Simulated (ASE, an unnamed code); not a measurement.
## How settings change the result for Zhiqinite (Fddd), TiSi2 (72 atoms)

Aim: see how far forces, energy and pressure of Zhiqinite (Fddd), TiSi2 (72 atoms) move when the settings change, and what each change costs. A setting counts as converged where the r.m.s. difference of forces stays under 1 % of the r.m.s. force.

Main program and level: unnamed code; Kohn-Sham DFT, PBE, PAW (set soft_2), plane waves.

The database entry behind the starting cell is an old determination (1939), so it need not match the best structure at ambient conditions.

### 1. Set-up

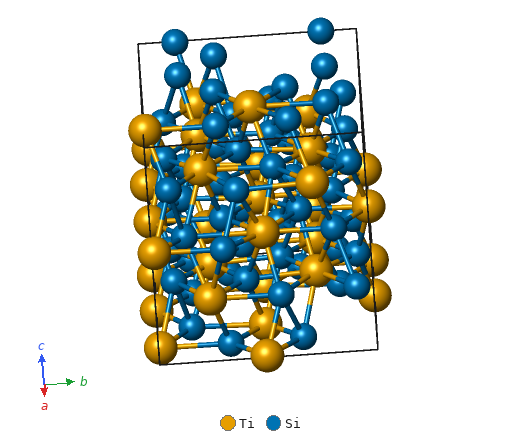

The cell as given, slightly off an axis (titanium orange, silicon blue). Bonds to atoms that aren't drawn are left out. Some periodic images of atoms are drawn too.

The cell holds 72 atoms: 24 Ti and 48 Si. Its edges and angles: a = 14.319 Å, b = 8.236 Å, c = 8.523 Å, α = 90.0°, β = 90.0°, γ = 90.0°. It derives from TiSi2 (Fddd), repeated 3×1×1. TiSi2, space group Fddd, structure from the Crystallography Open Database, 3 x 1 x 1 conventional cells; every coordinate displaced by a Gaussian of 0.06 Å.

### 2. Plane-wave single point

The first run fixes the reference, at a cutoff of 420 eV.

The input, input.yaml:

```yaml
crystal:
  lattice:
    - [14.319, 0.0, 0.0]
    - [0.0, 8.236, 0.0]
    - [0.0, 0.0, 8.523]
  atoms:
    - { symbol: Ti, position: [0.24474, 0.25387, 0.25648] }
    - { symbol: Ti, position: [0.08873, 0.75132, 0.2396] }
    - { symbol: Ti, position: [0.08211, 0.24631, 0.74464] }
    - { symbol: Ti, position: [0.2518, 0.7519, 0.7556] }
    - { symbol: Ti, position: [0.16381, 0.99635, 0.01276] }
    - { symbol: Ti, position: [0.99575, 0.4944, 0.00644] }
    - { symbol: Ti, position: [0.00027, 0.01297, 0.51401] }
    - { symbol: Ti, position: [0.16493, 0.51266, 0.49057] }
    - { symbol: Si, position: [0.25164, 0.58675, 0.26014] }
    - { symbol: Si, position: [0.08384, 0.42131, 0.25052] }
    - { symbol: Si, position: [0.08126, 0.58315, 0.74402] }
    - { symbol: Si, position: [0.24136, 0.40906, 0.75861] }
    - { symbol: Si, position: [0.1658, 0.66921, 0.00664] }
    - { symbol: Si, position: [0.00581, 0.83758, 0.0025] }
    - { symbol: Si, position: [0.00532, 0.66045, 0.50567] }
    - { symbol: Si, position: [0.16743, 0.84062, 0.50401] }
    - { symbol: Si, position: [0.25503, 0.08741, 0.75425] }
    - { symbol: Si, position: [0.08568, 0.91699, 0.74961] }
    - { symbol: Si, position: [0.08025, 0.08256, 0.25766] }
    - { symbol: Si, position: [0.24388, 0.92483, 0.24662] }
    - { symbol: Si, position: [0.15974, 0.1709, 0.4992] }
    - { symbol: Si, position: [0.99835, 0.32732, 0.5077] }
    - { symbol: Si, position: [0.00806, 0.16847, 0.99921] }
    - { symbol: Si, position: [0.16685, 0.34116, 0.001] }
    - { symbol: Ti, position: [0.58156, 0.26396, 0.24851] }
    - { symbol: Ti, position: [0.41542, 0.74859, 0.2502] }
    - { symbol: Ti, position: [0.40695, 0.24375, 0.75675] }
    - { symbol: Ti, position: [0.58601, 0.75171, 0.7424] }
    - { symbol: Ti, position: [0.50183, 0.00046, 0.01116] }
    - { symbol: Ti, position: [0.32585, 0.50584, 0.00481] }
    - { symbol: Ti, position: [0.32981, 0.99559, 0.50918] }
    - { symbol: Ti, position: [0.50621, 0.50068, 0.49938] }
    - { symbol: Si, position: [0.5919, 0.58368, 0.26574] }
    - { symbol: Si, position: [0.41936, 0.41361, 0.24665] }
    - { symbol: Si, position: [0.41798, 0.57673, 0.74878] }
    - { symbol: Si, position: [0.57995, 0.42396, 0.759] }
    - { symbol: Si, position: [0.4955, 0.65878, 0.99112] }
    - { symbol: Si, position: [0.33578, 0.8445, 0.99793] }
    - { symbol: Si, position: [0.33609, 0.66386, 0.49974] }
    - { symbol: Si, position: [0.49423, 0.83654, 0.50338] }
    - { symbol: Si, position: [0.5896, 0.08354, 0.74663] }
    - { symbol: Si, position: [0.41709, 0.91672, 0.74382] }
    - { symbol: Si, position: [0.41381, 0.08136, 0.24435] }
    - { symbol: Si, position: [0.58408, 0.93395, 0.24895] }
    - { symbol: Si, position: [0.49512, 0.15511, 0.51312] }
    - { symbol: Si, position: [0.33581, 0.32749, 0.49971] }
    - { symbol: Si, position: [0.32651, 0.17216, 0.99838] }
    - { symbol: Si, position: [0.4997, 0.32911, 0.99507] }
    - { symbol: Ti, position: [0.91478, 0.25217, 0.24587] }
    - { symbol: Ti, position: [0.74709, 0.74301, 0.25974] }
    - { symbol: Ti, position: [0.7487, 0.24716, 0.75957] }
    - { symbol: Ti, position: [0.91662, 0.75536, 0.74751] }
    - { symbol: Ti, position: [0.83167, 0.00953, 0.99767] }
    - { symbol: Ti, position: [0.66945, 0.49424, 0.99608] }
    - { symbol: Ti, position: [0.67218, 0.00241, 0.50252] }
    - { symbol: Ti, position: [0.83817, 0.51407, 0.49781] }
    - { symbol: Si, position: [0.91404, 0.57644, 0.24224] }
    - { symbol: Si, position: [0.7544, 0.42094, 0.24814] }
    - { symbol: Si, position: [0.74449, 0.57775, 0.7499] }
    - { symbol: Si, position: [0.91645, 0.40491, 0.73578] }
    - { symbol: Si, position: [0.83339, 0.66442, 0.00391] }
    - { symbol: Si, position: [0.66765, 0.84098, 0.99009] }
    - { symbol: Si, position: [0.66998, 0.68317, 0.51091] }
    - { symbol: Si, position: [0.842, 0.83784, 0.49611] }
    - { symbol: Si, position: [0.91791, 0.0961, 0.7572] }
    - { symbol: Si, position: [0.75208, 0.92619, 0.75072] }
    - { symbol: Si, position: [0.74075, 0.09066, 0.25392] }
    - { symbol: Si, position: [0.91799, 0.92468, 0.25747] }
    - { symbol: Si, position: [0.84041, 0.15312, 0.50178] }
    - { symbol: Si, position: [0.66985, 0.33199, 0.49447] }
    - { symbol: Si, position: [0.67009, 0.15759, 0.00556] }
    - { symbol: Si, position: [0.83518, 0.33147, 0.99769] }
kpoints:
  mp_grid: { grid: [1, 2, 2] }
hamiltonian:
  xc: pbe
scf:
  occupations: { method: gaussian, width: 0.05 }
output:
  forces: true
  stress: true
  populations: intrinsic
  dos:
    method: { smearing: { sigma: 0.08 } }
    de: 0.1
    projected: { site_lists: { Si: [Si], Ti: [Ti] } }
  eigenvalues: true
  write_density: true
  write_potential: true
  volumetric_format: npy
```

Started as:

```sh
> dft run input.yaml --threads 8 --pin off --max-ram 15872MiB --backend cpu --events-out ev --progress --plain --runs-dir out
```

Numbers of over 12 decimals in the logs are rounded to 6 here.

The log of the run:

```text
Engine: dft, aarch64-unknown-linux-gnu
Pseudopotentials: kind: paw
Pseudopotential: Ti, paw, valence charge 12, recommended cutoff 420 eV (normal), Ti.paw
Pseudopotential: Si, paw, valence charge 4, recommended cutoff 420 eV (normal), Si.paw
[... 5 lines on functional and potentials left out ...]
Crystal: 72 atoms, lattice volume = 1005.128 Å³
Basis set: ecut = 420 eV, 19645 PW (Γ), exchange–correlation on 192×120×120 points (8 copies of the dense FFT grid, shifted against one another)
Bands: 312, of which v1, the nominal top of the filled ones, is band 240 counted from 1 (239 counted from 0)
Symmetry: 1 space group operations
Space group: P1 (ITA 1), of the structure as read, at distance tolerance 1.0e-4 Å
k-points: 4
[... 5 lines on functional and potentials left out ...]
Initial density: superposition of atomic densities (neutral atoms: chi_scale 0, normalization atom), corrected by the library's trained network
Initial wavefunctions: pseudopotential atomic-orbital guess
Functional: x = pbe(κ = 0.804, μ = 0.219515), c = pbe(β = 0.066725)
SCF iter   1: F=—  HF=-90546.234135 eV  |F-HF|=—  |Δ(HF+E_count)|=         —  Δρ=5.26e-3  dr2=4.77e-1  ethr=1.77e-3  ⟨swp⟩=5.5  Hψ=5308  notcnv=0  defer=95
preconditioner: auto → Kerker (q_TF=auto, 2.412 Å⁻¹)  [metal: Δε(μ)=0.028 eV  Ē_g=6.364 eV  σ=0.050 eV  W_gap=0.30  n_scr=234 (ndim 8)  ℏωp=19.9 eV  f_vac=0.000  D(μ)=21.63/eV (n_scr^D=132)]
SCF iter   2: F=—  HF=-90546.180771 eV  |F-HF|=—  |Δ(HF+E_count)|=   5.34e-2  Δρ=2.46e-3  dr2=1.02e-1  ethr=9.94e-5  ⟨swp⟩=2.0  Hψ=1600  notcnv=0  defer=232
SCF iter   3: F=—  HF=-90546.168056 eV  |F-HF|=—  |Δ(HF+E_count)|=   1.27e-2  Δρ=7.08e-4  dr2=9.06e-3  ethr=2.13e-5  ⟨swp⟩=2.0  Hψ=1328  notcnv=0  defer=232
SCF iter   4: F=—  HF=-90546.166510 eV  |F-HF|=—  |Δ(HF+E_count)|=   1.55e-3  Δρ=1.41e-4  dr2=3.04e-4  ethr=1.89e-6  ⟨swp⟩=2.0  Hψ=1516  notcnv=0  defer=232
SCF iter   5: F=—  HF=-90546.166508 eV  |F-HF|=—  |Δ(HF+E_count)|=   1.84e-6  Δρ=2.58e-5  dr2=1.19e-5  ethr=6.33e-8  ⟨swp⟩=2.0  Hψ=1568  notcnv=0  defer=232
SCF iter   6: F=—  HF=-90546.166473 eV  |F-HF|=—  |Δ(HF+E_count)|=   3.52e-5  Δρ=6.26e-6  dr2=1.24e-6  ethr=2.48e-9  ⟨swp⟩=2.0  Hψ=1774  notcnv=0  defer=232
SCF iter   7: F=-90546.166473 eV  HF=-90546.166473 eV  |F-HF|=8.45e-8  |Δ(HF+E_count)|=   8.04e-8  Δρ=1.38e-6  dr2=9.24e-8  ethr=2.08e-11  ⟨swp⟩=15.8  Hψ=10124  notcnv=0
SCF 1 converged in 7 iterations: F = -90546.166473 eV  dr2 = 9.24e-8
  greatest PAW one-centre occupation: 0.999 electrons in one spin orbital (limit 2), on the Ti atom at site 51 (counted from 0), in its partial waves of l = 0
SCF converged after 7 iterations
Free energy (F): -90546.166473 eV
Harris-Foulkes:  -90546.166473 eV  (|F-HF|=8.45e-8)
Internal energy: -90546.137730 eV  (E = F + TS)
E sigma→0 (E₀):  -90546.152101 eV
Entropy (-TS):   -0.028743 eV (-0.399 meV/atom)
Fermi energy:    12.562294 eV
--- Per-component energies (eV) ---
  E_band       = -2545.652456
  E_kinetic    = 8657.492176
  E_local      = -24491.735212  (includes V_loc(G=0)·N_el)
  E_nonlocal   = 1410.428456
  E_hartree    = 10707.052126
  E_xc         = -5087.965880
  E_vxc        = -5306.224175  (∫ρ·V_xc dr)
  E_paw        = -49757.992679  (= ΣΔE_a)
  E_vpaw       = -4229.725261  (= ΣTr[D̂ρ^β])
  E_aug_tail   = 0.003156  (compensation charges beyond the density's cutoff)
  E_ewald      = -31983.419873
  E_smearing   = -0.028743  (= −TS)
  E_closure    = 0.000000  (closes the sum)
  Σ components = -90546.166473   (vs F -90546.166473, Δ=0.00e0)
--- Forces (eV/Å), atoms counted from 1 ---
  atom   1  Ti     0.78730742     0.06973449    -0.66939698
  atom   2  Ti    -1.36683674     0.04343528     2.38045039
  atom   3  Ti     0.20352952     0.35802309     1.20909692
  atom   4  Ti    -0.43078186    -0.35661808    -0.73873473
  atom   5  Ti     0.24625465     0.67899227    -1.75920178
  atom   6  Ti     0.76283999     0.59531198    -1.39292059
  atom   7  Ti     0.07295833    -1.41538024    -1.19663561
  atom   8  Ti     0.34073466    -1.21244899     1.65363084
  atom   9  Si     0.19392845     0.23780212    -0.89475445
  atom  10  Si    -0.32904143    -0.34098737    -0.13687430
  atom  11  Si     0.09005058     0.15915914     0.98396371
  atom  12  Si     0.72501308     0.34999614    -1.01755505
  atom  13  Si     0.47017242    -0.50846411    -1.08000168
  atom  14  Si    -1.07342398    -0.04233661    -0.49789043
[...]
atom  71  Si    -0.73759544     0.49352553    -0.03590628
  atom  72  Si    -0.10094481     0.40014685     0.09375013
  max |Σ_I F_I| component: 5.60e-6 eV/Å
--- Stress (GPa, compression-positive) ---
        4.514156      -0.300708      -0.192112
       -0.300707       2.371370      -0.334707
       -0.192112      -0.334707       4.596698
  P = ⅓ Tr σ = 3.8274 GPa (38.274 kbar)
--- Band table (eV) ---
  k-point 0: bands = ["-43.6259", "-43.5951", "-43.5723", "-43.5600", [... 296 levels ...], "15.7522", "15.7549", "15.7925", "15.8198", "15.8401", "15.8576", "15.9115", "15.9194", "15.9433", "15.9686", "16.0012", "16.0282"]
[...]
--- intrinsic populations: 72 sites ---
  site symbol       q [e]
     0     Ti     11.7276
     1     Ti     11.7367
     2     Ti     11.7744
[...]
71     Si      4.1364
  spilling = 0.000000 (of n_electrons = 480.000000)
```

Elapsed: 32 s, on 8 threads of Arm Neoverse V2, shared host; peak memory 6.2 GiB.

In the SCF lines HF is the Harris–Foulkes energy and dr2 the Hartree energy of the density residual, in eV; the loop may stop once dr2 is under the threshold and the program's other checks hold. Hψ counts applications of the Hamiltonian.

The run gave:

```
free energy                             : -90546.1665 eV
free energy per atom                    : -1257.5856 eV/atom
SCF cycles                              : 7
pressure                                : 3.827 GPa
r.m.s. force component                  : 0.6983 eV/Å
longest force                           : 2.745 eV/Å
Fermi energy                            : 12.56 eV
levels partly filled by over 2 per cent : 8
```

The r.m.s. force component of 0.70 eV/Å and the pressure of 3.8 GPa set the scale for the differences below.

### 3. JTH PAW set (1230 eV)

The potentials are swapped, which tests an error that a higher cutoff doesn't remove. Both sets freeze the same number of core electrons. Besides, the cutoff goes from 420 to 1230 eV.

This step: Kohn-Sham DFT, PBE, PAW (jth set), plane waves (unnamed code).

input.yaml, the sections that differ from step 2:

```yaml
hamiltonian:
  xc: pbe
  pseudopotentials: { kind: paw, source: jth }
output:
  forces: true
  stress: true
  populations: true
  dos:
    method: { smearing: { sigma: 0.15 } }
    de: 0.1
    projected: { site_lists: { Si: [Si], Ti: [Ti] } }
  eigenvalues: true
# crystal, kpoints, scf: as in step 2
```

The log of the run:

```text
Warning: <dir> the checks of this Ti dataset prove no rule for summing its radial tables, as where they were carried onto another mesh than they were made on, and Gregory's rule is taken, under which a leading mesh point left out moves its sums only by what lay on the interval it spanned. [...]
Warning: <dir> the checks of this Si dataset prove no rule for summing its radial tables, as where they were carried onto another mesh than they were made on, and Gregory's rule is taken, under which a leading mesh point left out moves its sums only by what lay on the interval it spanned. [...]
Ti: projections on atomic orbitals take those of the free atom [Ne] 3s2 3p6 3d2 4s2, of charge +0.00 (hamiltonian.pseudopotentials.projection_atoms); the dataset's partial waves leave at most 1.9e-4 of an orbital's norm unspanned inside its sphere
[...]
Crystal: 72 atoms, lattice volume = 1005.128 Å³
Basis set: ecut = 1230 eV, 98455 PW (Γ), exchange–correlation on 432×240×240 points (8 copies of the dense FFT grid, shifted against one another)
Bands: 312, of which v1, the nominal top of the filled ones, is band 240 counted from 1 (239 counted from 0)
Symmetry: 1 space group operations
[...]
k-points: 4
[...]
SCF iter   1: F=—  HF=-90562.407102 eV  |F-HF|=—  |Δ(HF+E_count)|=         —  Δρ=8.92e-2  dr2=1.11e2  ethr=3.10e-3  ⟨swp⟩=6.5  Hψ=7326  notcnv=0  defer=120
[...]
SCF iter   9: F=—  HF=-90535.441110 eV  |F-HF|=—  |Δ(HF+E_count)|=   3.97e-7  Δρ=3.13e-6  dr2=2.01e-7  ethr=5.34e-10  ⟨swp⟩=2.2  Hψ=1839  notcnv=0  defer=235
SCF iter  10: F=-90535.441110 eV  HF=-90535.441110 eV  |F-HF|=2.83e-8  |Δ(HF+E_count)|=   1.59e-8  Δρ=7.01e-7  dr2=1.50e-8  ethr=2.08e-11  ⟨swp⟩=18.0  Hψ=10654  notcnv=0
SCF 1 converged in 10 iterations: F = -90535.441110 eV  dr2 = 1.50e-8
[...]
SCF converged after 10 iterations
Free energy (F): -90535.441110 eV
[...]
Internal energy: -90535.412408 eV  (E = F + TS)
E sigma→0 (E₀):  -90535.426759 eV
Entropy (-TS):   -0.028702 eV (-0.399 meV/atom)
Fermi energy:    12.685324 eV
[...]
Σ components = -90535.441110   (vs F -90535.441110, Δ=0.00e0)
--- Forces (eV/Å), atoms counted from 1 ---
  atom   1  Ti     0.78897476     0.07082688    -0.67041284
  atom   2  Ti    -1.37053421     0.04146686     2.38917022
  atom   3  Ti     0.20506624     0.35804474     1.21237962
  atom   4  Ti    -0.43287573    -0.35841255    -0.73923594
[...]
atom  72  Si    -0.10156369     0.40533958     0.09565083
  max |Σ_I F_I| component: 7.59e-5 eV/Å
--- Stress (GPa, compression-positive) ---
        4.712835      -0.299156      -0.193956
       -0.299156       2.547940      -0.331737
       -0.193956      -0.331737       4.707030
  P = ⅓ Tr σ = 3.9893 GPa (39.893 kbar)
--- Band table (eV) ---
[...]
--- Löwdin populations: 72 sites ---
  site symbol       q [e]
     0     Ti     11.6371
     1     Ti     11.6503
     2     Ti     11.6820
[...]
71     Si      4.0817
  spilling = 0.009879 (of n_electrons = 480.000000)
```

Run time: 2.5 min. Hardware: 8 threads; peak memory 11 GiB; 19 min of CPU time.

The program notes that it cut back its work space to fit the memory limit. Further notices: radial quadrature taken.

Keys that differ from the reference: hamiltonian.pseudopotentials.kind = "paw" and hamiltonian.pseudopotentials.source = "jth".

Forces differ from the reference by 3.6 meV/Å r.m.s., 0.52 % of their size; the pressure by +0.16 GPa. It took 2.5 min and 10 cycles; the reference's time can't be set against it, since the two runs asked for unlike analyses.

### 4. Functional PBEsol

PBEsol restores the gradient expansion of exchange for slowly varying densities and usually gives shorter bonds in solids than PBE.

This step: Kohn-Sham DFT, PBEsol, PAW (set soft_2), plane waves (unnamed code).

input.yaml: that of step 3 with these lines changed.

```diff
@@ -10,4 +10,3 @@
 hamiltonian:
-  xc: pbe
-  pseudopotentials: { kind: paw, source: jth }
+  xc: pbesol
 scf:
```

The log of the run:

```text
[...]
Crystal: 72 atoms, lattice volume = 1005.128 Å³
Basis set: ecut = 420 eV, 19645 PW (Γ), exchange–correlation on 192×120×120 points (8 copies of the dense FFT grid, shifted against one another)
Bands: 312, of which v1, the nominal top of the filled ones, is band 240 counted from 1 (239 counted from 0)
Symmetry: 1 space group operations
[...]
k-points: 4
[...]
SCF iter   1: F=—  HF=-89248.787641 eV  |F-HF|=—  |Δ(HF+E_count)|=         —  Δρ=4.96e-3  dr2=4.54e-1  ethr=1.77e-3  ⟨swp⟩=5.5  Hψ=5308  notcnv=0  defer=94
[...]
SCF iter   6: F=—  HF=-89248.689384 eV  |F-HF|=—  |Δ(HF+E_count)|=   8.87e-6  Δρ=5.99e-6  dr2=1.32e-6  ethr=2.89e-9  ⟨swp⟩=2.2  Hψ=1670  notcnv=0  defer=197
SCF iter   7: F=-89248.689384 eV  HF=-89248.689384 eV  |F-HF|=9.29e-8  |Δ(HF+E_count)|=   9.26e-8  Δρ=1.22e-6  dr2=9.90e-8  ethr=2.08e-11  ⟨swp⟩=11.8  Hψ=6649  notcnv=0
SCF 1 converged in 7 iterations: F = -89248.689384 eV  dr2 = 9.90e-8
[...]
SCF converged after 7 iterations
Free energy (F): -89248.689384 eV
[...]
Internal energy: -89248.660965 eV  (E = F + TS)
E sigma→0 (E₀):  -89248.675175 eV
Entropy (-TS):   -0.028419 eV (-0.395 meV/atom)
Fermi energy:    12.466834 eV
[...]
Σ components = -89248.689384   (vs F -89248.689384, Δ=0.00e0)
--- Forces (eV/Å), atoms counted from 1 ---
  atom   1  Ti     0.77017781     0.07078953    -0.66894184
  atom   2  Ti    -1.33005768     0.04696585     2.33829423
  atom   3  Ti     0.17933626     0.35088374     1.18332683
  atom   4  Ti    -0.42368604    -0.34190799    -0.73690296
[...]
atom  72  Si    -0.10138871     0.36241935     0.09429158
  max |Σ_I F_I| component: 8.22e-6 eV/Å
--- Stress (GPa, compression-positive) ---
        0.431746      -0.306657      -0.196996
       -0.306657      -1.616262      -0.333620
       -0.196996      -0.333620       0.477093
  P = ⅓ Tr σ = -0.2358 GPa (-2.358 kbar)
--- Band table (eV) ---
[...]
--- Löwdin populations: 72 sites ---
  site symbol       q [e]
     0     Ti     11.6272
     1     Ti     11.6381
     2     Ti     11.6707
[...]
71     Si      4.0748
  spilling = 0.011153 (of n_electrons = 480.000000)
```

Elapsed: 30 s, on 8 threads; peak memory 6.3 GiB; 3.8 min of CPU time.

Forces differ from the reference by 20 meV/Å r.m.s., 2.9 % of their size; the pressure by -4.1 GPa.

(Continued in part 2 of 3.)

[Logs are printed without paths, hosts, clocks, repeated set-up lines and the standing remarks that a program may print on its own settings, such as how far it seeks lower states.]

[Hosts, paths, dates, database ids (printed as entryN), source tags and the programs' standing remarks are cut or masked in the printed files.]
